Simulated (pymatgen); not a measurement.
# AlV₃: X-ray and neutron lines compared

AlV₃ (space group Pm3̄n, No. 223); a = 4.790 Å (computed by DFT). Both patterns were computed from this one structure by kinematic theory, for Cu Kα radiation (1.5418 Å) and neutrons of 2.0775 Å (nuclear scattering alone). The axis d doesn’t depend on the wavelength, so lines of the same planes stand at the same place.

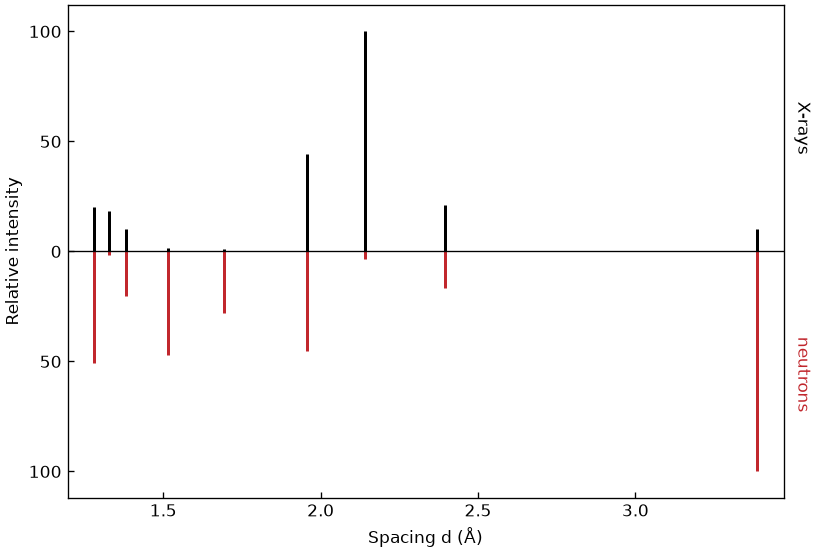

In the range that both cover, (210) (d = 2.142 Å) is the strongest line with X-rays and (110) (d = 3.387 Å) with neutrons. (110) goes from 10 % with X-rays to 100 % with neutrons. (210) goes from 100 % with X-rays to 3 % with neutrons. X-rays scatter from electrons, so V with 23 of them outweighs Al with 13, and the atoms' scattering falls off towards small d. Neutrons scatter from nuclei, without such a fall-off, and with scattering lengths that have nothing to do with the number of electrons: −0.4 fm for V and 3.4 fm for Al. The negative sign of V means a phase opposite to that of the other nuclei. The X-ray pattern was computed with the atoms at rest, the neutron pattern with B factors of 0.5 to 0.6 Å². Both patterns are scaled to their strongest line in the range shown; lines under about 1 % are missing. The run says nothing on whether this crystal structure is the stable one.

Measured cost of the runs behind these results (pymatgen, AlV3), all on 1 thread of Arm Neoverse N1, shared host:

| run | wall time |
| --- | --- |
| X-ray powder pattern | 2 s |
| neutron powder pattern | 2 s |
